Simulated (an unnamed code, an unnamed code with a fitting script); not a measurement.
# SrTiO3 (Tausonite): volume and stiffness from LDA to RPA

Do cheaper functionals agree with RPA on volume and stiffness of SrTiO3 (Tausonite)?

Main program and level: unnamed code; density functionals and EXX+RPA, plane waves.

### 1. The starting structure

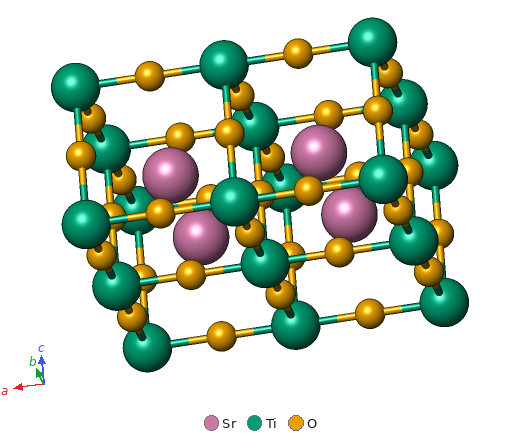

The starting structure, seen from a free direction (strontium pink, titanium teal, oxygen orange). 2×2×1 cells are drawn. Some periodic images of atoms are drawn too.

As a file:

```cif
data_structure
_symmetry_space_group_name_H-M 'Pm-3m'
_symmetry_Int_Tables_number 221
_cell_length_a 3.9053
_cell_length_b 3.9053
_cell_length_c 3.9053
_cell_angle_alpha 90.000
_cell_angle_beta 90.000
_cell_angle_gamma 90.000
_cell_volume 59.56
loop_
_atom_site_label
_atom_site_type_symbol
_atom_site_symmetry_multiplicity
_atom_site_Wyckoff_symbol
_atom_site_fract_x
_atom_site_fract_y
_atom_site_fract_z
_atom_site_occupancy
Sr1 Sr 1 b 0.50000 0.50000 0.50000 1
Ti1 Ti 1 a 0.00000 0.00000 0.00000 1
O1 O 3 d 0.50000 0.00000 0.00000 1
```

Geometry: measured (diffraction), cell scaled evenly, ions relaxed with r2SCAN. The runs that relaxed it are not among those shown. The program's search for lower electronic states was switched off, so nothing shows that the state found is the lowest.

### 2. Energy LDA

This step: DFT, LDA, plane waves, PAW.

input.yaml

```yaml
crystal:
  lattice:
    - [3.90528, 0.0, 0.0]
    - [0.0, 3.90528, 0.0]
    - [0.0, 0.0, 3.90528]
  atoms:
    - { symbol: Sr, position: [0.5, 0.5, 0.5] }
    - { symbol: Ti, position: [0.0, 0.0, 0.0] }
    - { symbol: O, position: [0.5, 0.0, 0.0] }
    - { symbol: O, position: [0.0, 0.5, 0.0] }
    - { symbol: O, position: [0.0, 0.0, 0.5] }
kpoints:
  mp_grid: { grid: [6, 6, 6] }
hamiltonian:
  xc: lda
  pseudopotentials: { kind: paw, source: dft }
scf:
  occupations: { method: fixed }
  n_extra_bands: 5
  lower_state_search: "off"
  convergence: { dr2_threshold: 1.0e-09 }
output:
  eigenvalues: true
```

The run is started by

```
> dft run input.yaml --threads 4 --pin off --max-ram 18432MiB --backend cpu --events-out ev --progress --plain --runs-dir out
```

Numbers of over 12 decimals in the logs are rounded to 6 here.

Log:

```text
scf.n_extra_bands = 5 over 20 filled bands (N_el = 40.0): the run solves 25 bands
Engine: dft, aarch64-unknown-linux-gnu
Pseudopotentials: kind: paw
Pseudopotential: Sr, paw, valence charge 10, recommended cutoff 350 eV (normal), Sr.paw
Pseudopotential: Ti, paw, valence charge 12, recommended cutoff 740 eV (normal), Ti.paw
Pseudopotential: O, paw, valence charge 6, recommended cutoff 930 eV (normal), O.paw
Functional definition: SPW92
  exchange = slater_x
  correlation = pw_c
Crystal: 5 atoms, lattice volume = 59.560 Å³
Basis set: ecut = 930 eV, 3887 PW (Γ)
Bands: 25, of which v1, the nominal top of the filled ones, is band 20 counted from 1 (19 counted from 0)
Symmetry: 48 space group operations
Space group: Pm-3m (ITA 221), of the structure as read, at distance tolerance 3.9e-5 Å
k-points: 20 of 216
Non-local potential: Sr, projectors of the file, l = 0: 2, l = 1: 2, l = 2: 2, l = 3: 1
Non-local potential: Ti, projectors of the file, l = 0: 2, l = 1: 2, l = 2: 2, l = 3: 1
Non-local potential: O, projectors of the file, l = 0: 2, l = 1: 2, l = 2: 1
PAW form: soft (Blöchl's): semilocal exchange-correlation on the pseudo side does not see the compensation charge
PAW frozen core: Sr, regenerated for the run's functional, and the local potential with it (the file was generated under x = pbe(κ = 0.804, μ = 0.219515), c = pbe(β = 0.066725))
PAW frozen core: Ti, regenerated for the run's functional, and the local potential with it (the file was generated under x = pbe(κ = 0.804, μ = 0.219515), c = pbe(β = 0.066725))
PAW frozen core: O, regenerated for the run's functional, and the local potential with it (the file was generated under x = pbe(κ = 0.804, μ = 0.219515), c = pbe(β = 0.066725))
PAW one-centre angular grid: Sr, 194 points (default); XC on 64 Gauss nodes
PAW one-centre angular grid: Ti, 590 points (default); XC on 64 Gauss nodes
PAW one-centre angular grid: O, 110 points (default); XC on 64 Gauss nodes
Initial density: superposition of atomic densities (chi_scale 0.1, normalization cell, long waves kept (reshape's long-wave potential 0.00 eV rms))
Initial wavefunctions: pseudopotential atomic-orbital guess
Functional: x = slater, c = lda
SCF iter   1: F=—  HF=-7572.042080 eV  |F-HF|=—  |Δ(HF+E_count)|=         —  Δρ=8.46e-2  dr2=6.33e0  ethr=3.10e-3  ⟨swp⟩=4.7  Hψ=1990  notcnv=0  defer=36
preconditioner: auto → Resta (q_TF=auto, 2.553 Å⁻¹)  ε∞=4.6  [insulator: Δε(μ)=3.748 eV  Ē_g=13.825 eV  n_scr=18 (ndim 8)  ℏωp=26.4 eV  f_vac=0.000  ε∞_Penn≈4.6]
SCF iter   2: F=—  HF=-7570.329159 eV  |F-HF|=—  |Δ(HF+E_count)|=    1.71e0  Δρ=4.55e-2  dr2=8.95e-1  ethr=3.10e-3  ⟨swp⟩=3.0  Hψ=1216  notcnv=0  defer=39
SCF iter   3: F=—  HF=-7570.087924 eV  |F-HF|=—  |Δ(HF+E_count)|=   2.41e-1  Δρ=1.80e-2  dr2=2.30e-1  ethr=2.24e-3  ⟨swp⟩=2.0  Hψ=730  notcnv=0  defer=43
SCF iter   4: F=—  HF=-7570.026797 eV  |F-HF|=—  |Δ(HF+E_count)|=   6.11e-2  Δρ=7.52e-3  dr2=2.74e-2  ethr=5.76e-4  ⟨swp⟩=2.2  Hψ=822  notcnv=0  defer=50
SCF iter   5: F=—  HF=-7570.021958 eV  |F-HF|=—  |Δ(HF+E_count)|=   4.84e-3  Δρ=3.10e-3  dr2=6.59e-3  ethr=6.84e-5  ⟨swp⟩=3.0  Hψ=1049  notcnv=0  defer=52
SCF iter   6: F=—  HF=-7570.020932 eV  |F-HF|=—  |Δ(HF+E_count)|=   1.03e-3  Δρ=1.06e-3  dr2=8.85e-4  ethr=1.65e-5  ⟨swp⟩=3.0  Hψ=796  notcnv=0  defer=53
SCF iter   7: F=—  HF=-7570.020823 eV  |F-HF|=—  |Δ(HF+E_count)|=   1.09e-4  Δρ=6.98e-4  dr2=3.81e-4  ethr=2.21e-6  ⟨swp⟩=2.0  Hψ=536  notcnv=0  defer=52
SCF iter   8: F=—  HF=-7570.020757 eV  |F-HF|=—  |Δ(HF+E_count)|=   6.61e-5  Δρ=2.29e-4  dr2=4.06e-5  ethr=9.52e-7  ⟨swp⟩=2.0  Hψ=671  notcnv=0  defer=46
SCF iter   9: F=—  HF=-7570.020767 eV  |F-HF|=—  |Δ(HF+E_count)|=   1.02e-5  Δρ=1.79e-5  dr2=2.55e-7  ethr=1.01e-7  ⟨swp⟩=1.9  Hψ=530  notcnv=0  defer=21
SCF iter  10: F=—  HF=-7570.020631 eV  |F-HF|=—  |Δ(HF+E_count)|=   1.37e-4  Δρ=1.62e-6  dr2=1.08e-9  ethr=6.39e-10  ⟨swp⟩=2.2  Hψ=827  notcnv=0  defer=21
SCF iter  11: F=-7570.020631 eV  HF=-7570.020631 eV  |F-HF|=8.22e-10  |Δ(HF+E_count)|=  1.26e-10  Δρ=1.35e-6  dr2=9.20e-10  ethr=2.50e-12  ⟨swp⟩=9.7  Hψ=2045  notcnv=0
SCF 1 converged in 11 iterations: F = -7570.020631 eV  dr2 = 9.20e-10
[...]
SCF converged after 11 iterations
Free energy (F): -7570.020631 eV
Harris-Foulkes:  -7570.020631 eV  (|F-HF|=8.22e-10)
Internal energy: -7570.020631 eV  (E = F + TS)
E sigma→0 (E₀):  -7570.020631 eV
Fermi energy:    9.591441 eV
--- Per-component energies (eV) ---
  E_band       = -215.302767
  E_kinetic    = 1476.675135
  E_local      = -3216.416844  (includes V_loc(G=0)·N_el)
  E_nonlocal   = 755.430782
  E_hartree    = 842.359689
  E_xc         = -638.381289
  E_vxc        = -761.726213  (∫ρ·V_xc dr)
  E_paw        = -3899.503127  (= ΣΔE_a)
  E_vpaw       = -153.985116  (= ΣTr[D̂ρ^β])
  E_aug_tail   = 0.000040  (compensation charges beyond the density's cutoff)
  E_ewald      = -2891.094941
  E_core_change = 0.909923  (= ΣΔE_core)
  E_smearing   = -0.000000  (= −TS)
  E_closure    = 0.000000  (closes the sum)
  Σ components = -7570.020631   (vs F -7570.020631, Δ=0.00e0)
--- Band table (eV; the first three rows and the last of 20) ---
  k-point 0: bands = [... 16 lower, 8.4009, 9.2407, 9.2407, 9.2407, 11.3700, 11.3700, 11.3700, 13.9606, ... 1 higher]
  k-point 1: bands = [... 16 lower, 8.1612, 8.4760, 9.0884, 9.0884, 11.4118, 11.9650, 11.9650, 13.9695, ... 1 higher]
  k-point 2: bands = [... 16 lower, 7.4665, 7.7453, 8.9217, 8.9217, 11.4984, 12.9228, 12.9228, 13.9784, ... 1 higher]
  k-point 19: bands = [... 16 lower, 5.8201, 9.5914, 9.5914, 9.5914, 14.0486, 14.0486, 14.0486, 16.4764, ... 1 higher]
```

Elapsed: 1.8 s, on 4 threads of Arm Neoverse V1, shared host; peak memory 0.46 GiB; 5.7 s of CPU time.

Total energy -7570.0206 eV.

### 3. Energy PBE

This step: DFT, PBE, plane waves, PAW.

input.yaml: that of step 2 with these lines changed.

```diff
@@ -14,3 +14,3 @@
 hamiltonian:
-  xc: lda
+  xc: pbe
   pseudopotentials: { kind: paw, source: dft }
```

Log:

```text
[...]
Crystal: 5 atoms, lattice volume = 59.560 Å³
Basis set: ecut = 930 eV, 3887 PW (Γ)
Bands: 25, of which v1, the nominal top of the filled ones, is band 20 counted from 1 (19 counted from 0)
Symmetry: 48 space group operations
[...]
k-points: 20 of 216
[...]
--- Band table (eV; the first three rows and the last of 20) ---
  k-point 0: bands = [... 16 lower, 8.8039, 9.6290, 9.6290, 9.6290, 11.8563, 11.8563, 11.8563, 14.3154, ... 1 higher]
  k-point 1: bands = [... 16 lower, 8.5768, 8.8743, 9.4806, 9.4806, 11.8962, 12.4281, 12.4281, 14.3210, ... 1 higher]
  k-point 2: bands = [... 16 lower, 7.8968, 8.1799, 9.3156, 9.3156, 11.9791, 13.3580, 13.3580, 14.3276, ... 1 higher]
  k-point 19: bands = [... 16 lower, 6.2537, 9.9764, 9.9764, 9.9764, 14.4636, 14.4636, 14.4636, 16.9515, ... 1 higher]
[key lines of the parts left out:]
SCF converged after 11 iterations
Free energy (F): -7755.110314 eV
Fermi energy:    9.976365 eV
```

Elapsed: 1.7 s, on 4 threads; peak memory 0.47 GiB; 5.9 s of CPU time.

Total energy -7755.1103 eV.

### 4. Energy PBEsol

This step: DFT, PBEsol, plane waves, PAW.

input.yaml: that of step 3 with these lines changed.

```diff
@@ -14,3 +14,3 @@
 hamiltonian:
-  xc: pbe
+  xc: pbesol
   pseudopotentials: { kind: paw, source: dft }
```

Log:

```text
[...]
Crystal: 5 atoms, lattice volume = 59.560 Å³
Basis set: ecut = 930 eV, 3887 PW (Γ)
Bands: 25, of which v1, the nominal top of the filled ones, is band 20 counted from 1 (19 counted from 0)
Symmetry: 48 space group operations
[...]
k-points: 20 of 216
[...]
--- Band table (eV; the first three rows and the last of 20) ---
  k-point 0: bands = [... 16 lower, 8.6466, 9.4859, 9.4859, 9.4859, 11.6632, 11.6632, 11.6632, 14.2065, ... 1 higher]
  k-point 1: bands = [... 16 lower, 8.4103, 8.7187, 9.3345, 9.3345, 11.7049, 12.2527, 12.2527, 14.2133, ... 1 higher]
  k-point 2: bands = [... 16 lower, 7.7195, 7.9998, 9.1677, 9.1677, 11.7915, 13.2066, 13.2066, 14.2208, ... 1 higher]
  k-point 19: bands = [... 16 lower, 6.0681, 9.8365, 9.8365, 9.8365, 14.3320, 14.3320, 14.3320, 16.7288, ... 1 higher]
[key lines of the parts left out:]
SCF converged after 11 iterations
Free energy (F): -7657.873591 eV
Fermi energy:    9.836473 eV
```

The job ended after 1.7 s (4 threads; peak memory 0.47 GiB; 6.3 s of CPU time).

Total energy -7657.8736 eV.

### 5. Energy PBE-D3(BJ)

This step: DFT, PBE with D3(BJ) dispersion, plane waves, PAW.

input.yaml: that of step 4 with these lines changed.

```diff
@@ -14,4 +14,5 @@
 hamiltonian:
-  xc: pbesol
+  xc: pbe
   pseudopotentials: { kind: paw, source: dft }
+  dispersion: d3bj
 scf:
```

Log:

```text
[...]
Crystal: 5 atoms, lattice volume = 59.560 Å³
Basis set: ecut = 930 eV, 3887 PW (Γ)
Bands: 25, of which v1, the nominal top of the filled ones, is band 20 counted from 1 (19 counted from 0)
Symmetry: 48 space group operations
[...]
k-points: 20 of 216
[...]
--- Band table (eV; the first three rows and the last of 20) ---
  k-point 0: bands = [... 16 lower, 8.8039, 9.6290, 9.6290, 9.6290, 11.8563, 11.8563, 11.8563, 14.3154, ... 1 higher]
  k-point 1: bands = [... 16 lower, 8.5768, 8.8743, 9.4806, 9.4806, 11.8962, 12.4281, 12.4281, 14.3210, ... 1 higher]
  k-point 2: bands = [... 16 lower, 7.8968, 8.1799, 9.3156, 9.3156, 11.9791, 13.3580, 13.3580, 14.3276, ... 1 higher]
  k-point 19: bands = [... 16 lower, 6.2537, 9.9764, 9.9764, 9.9764, 14.4636, 14.4636, 14.4636, 16.9515, ... 1 higher]
[key lines of the parts left out:]
SCF converged after 11 iterations
Free energy (F): -7756.437887 eV
Fermi energy:    9.976365 eV
```

Wall time 1.6 s (4 threads); peak memory 0.47 GiB.

Total energy -7756.4379 eV.

### 6. Energy PBEsol-D3(BJ)

This step: DFT, PBEsol with D3(BJ) dispersion, plane waves, PAW.

input.yaml: that of step 5 with these lines changed.

```diff
@@ -14,3 +14,3 @@
 hamiltonian:
-  xc: pbe
+  xc: pbesol
   pseudopotentials: { kind: paw, source: dft }
```

Log:

```text
[...]
Crystal: 5 atoms, lattice volume = 59.560 Å³
Basis set: ecut = 930 eV, 3887 PW (Γ)
Bands: 25, of which v1, the nominal top of the filled ones, is band 20 counted from 1 (19 counted from 0)
Symmetry: 48 space group operations
[...]
k-points: 20 of 216
[...]
--- Band table (eV; the first three rows and the last of 20) ---
  k-point 0: bands = [... 16 lower, 8.6466, 9.4859, 9.4859, 9.4859, 11.6632, 11.6632, 11.6632, 14.2065, ... 1 higher]
  k-point 1: bands = [... 16 lower, 8.4103, 8.7187, 9.3345, 9.3345, 11.7049, 12.2527, 12.2527, 14.2133, ... 1 higher]
  k-point 2: bands = [... 16 lower, 7.7195, 7.9998, 9.1677, 9.1677, 11.7915, 13.2066, 13.2066, 14.2208, ... 1 higher]
  k-point 19: bands = [... 16 lower, 6.0681, 9.8365, 9.8365, 9.8365, 14.3320, 14.3320, 14.3320, 16.7288, ... 1 higher]
[key lines of the parts left out:]
SCF converged after 11 iterations
Free energy (F): -7659.141702 eV
Fermi energy:    9.836473 eV
```

Wall time 1.8 s (4 threads); peak memory 0.47 GiB.

Total energy -7659.1417 eV.

### 7. Energy r2SCAN

The meta-GGA depends on the orbitals through the kinetic-energy density, which usually opens the gap somewhat.

This step: DFT, r2SCAN, plane waves, PAW.

input.yaml: that of step 6 with these lines changed.

```diff
@@ -14,5 +14,4 @@
 hamiltonian:
-  xc: pbesol
+  xc: r2scan
   pseudopotentials: { kind: paw, source: dft }
-  dispersion: d3bj
 scf:
```

Log:

```text
[...]
Crystal: 5 atoms, lattice volume = 59.560 Å³
Basis set: ecut = 1050 eV, 4625 PW (Γ), exchange–correlation on 192×192×192 points (64 copies of the dense FFT grid, shifted against one another)
Bands: 25, of which v1, the nominal top of the filled ones, is band 20 counted from 1 (19 counted from 0)
Symmetry: 48 space group operations
[...]
k-points: 20 of 216
[...]
--- Band table (eV; the first three rows and the last of 20) ---
  k-point 0: bands = [... 16 lower, 8.4319, 9.2776, 9.2776, 9.2776, 11.9042, 11.9042, 11.9042, 14.2837, ... 1 higher]
  k-point 1: bands = [... 16 lower, 8.2143, 8.5254, 9.1298, 9.1298, 11.9418, 12.4551, 12.4551, 14.2888, ... 1 higher]
  k-point 2: bands = [... 16 lower, 7.5558, 7.8294, 8.9568, 8.9568, 12.0194, 13.3775, 13.3775, 14.2955, ... 1 higher]
  k-point 19: bands = [... 16 lower, 5.8685, 9.6470, 9.6470, 9.6470, 14.5010, 14.5010, 14.5010, 17.3331, ... 1 higher]
[key lines of the parts left out:]
SCF converged after 11 iterations
Free energy (F): -7775.231329 eV
Fermi energy:    9.647039 eV
```

Elapsed: 5.5 s, on 4 threads; peak memory 0.89 GiB; 21 s of CPU time.

Total energy -7775.2313 eV.

### 8. Energy r2SCAN+rVV10

This step: DFT, r2SCAN with rVV10, plane waves, PAW.

input.yaml: that of step 7 with these lines changed.

```diff
@@ -16,2 +16,3 @@
   pseudopotentials: { kind: paw, source: dft }
+  dispersion: rvv10
 scf:
```

Log:

```text
[...]
Crystal: 5 atoms, lattice volume = 59.560 Å³
Basis set: ecut = 1050 eV, 4625 PW (Γ), exchange–correlation on 216×216×216 points (64 copies of the dense FFT grid, shifted against one another)
Bands: 25, of which v1, the nominal top of the filled ones, is band 20 counted from 1 (19 counted from 0)
Symmetry: 48 space group operations
[...]
k-points: 20 of 216
[...]
--- Band table (eV; the first three rows and the last of 20) ---
  k-point 0: bands = [... 16 lower, 8.4129, 9.2625, 9.2625, 9.2625, 11.8835, 11.8835, 11.8835, 14.2774, ... 1 higher]
  k-point 1: bands = [... 16 lower, 8.1922, 8.5070, 9.1140, 9.1140, 11.9216, 12.4373, 12.4373, 14.2827, ... 1 higher]
  k-point 2: bands = [... 16 lower, 7.5339, 7.8027, 8.9404, 8.9404, 12.0002, 13.3642, 13.3642, 14.2896, ... 1 higher]
  k-point 19: bands = [... 16 lower, 5.8442, 9.6328, 9.6328, 9.6328, 14.4906, 14.4906, 14.4906, 17.2917, ... 1 higher]
[key lines of the parts left out:]
SCF converged after 11 iterations
Free energy (F): -7772.329094 eV
Fermi energy:    9.632809 eV
```

It took 13 s on 4 threads; peak memory 1.1 GiB; 49 s of CPU time.

Total energy -7772.3291 eV.

### 9. Energy r2SCAN-D4

This step: DFT, r2SCAN with D4 dispersion, plane waves, PAW.

input.yaml: that of step 8 with these lines changed.

```diff
@@ -16,3 +16,3 @@
   pseudopotentials: { kind: paw, source: dft }
-  dispersion: rvv10
+  dispersion: d4
 scf:
```

Log:

```text
[...]
Crystal: 5 atoms, lattice volume = 59.560 Å³
Basis set: ecut = 1050 eV, 4625 PW (Γ), exchange–correlation on 192×192×192 points (64 copies of the dense FFT grid, shifted against one another)
Bands: 25, of which v1, the nominal top of the filled ones, is band 20 counted from 1 (19 counted from 0)
Symmetry: 48 space group operations
[...]
k-points: 20 of 216
[...]
--- Band table (eV; the first three rows and the last of 20) ---
  k-point 0: bands = [... 16 lower, 8.4319, 9.2776, 9.2776, 9.2776, 11.9042, 11.9042, 11.9042, 14.2837, ... 1 higher]
  k-point 1: bands = [... 16 lower, 8.2143, 8.5254, 9.1298, 9.1298, 11.9418, 12.4551, 12.4551, 14.2888, ... 1 higher]
  k-point 2: bands = [... 16 lower, 7.5558, 7.8294, 8.9568, 8.9568, 12.0194, 13.3775, 13.3775, 14.2955, ... 1 higher]
  k-point 19: bands = [... 16 lower, 5.8685, 9.6470, 9.6470, 9.6470, 14.5010, 14.5010, 14.5010, 17.3331, ... 1 higher]
[key lines of the parts left out:]
SCF converged after 11 iterations
Free energy (F): -7775.607215 eV
Fermi energy:    9.647039 eV
```

The job ended after 5.6 s (4 threads; peak memory 0.89 GiB).

Total energy -7775.6072 eV.

[end of part 1 of 2]

[Paths, hosts, dates, memory and timing lines, banners, echoed tables and standing remarks are left out of the program output.]

[Logs are printed without paths, hosts, clocks, repeated set-up lines and the standing remarks that a program may print on its own settings, such as how far it seeks lower states.]

[Runs of the session that timed out or met a known fault of the program may be left out.]

[Hosts, paths, dates, database ids (printed as entryN), source tags and the programs' standing remarks are cut or masked in the printed files.]
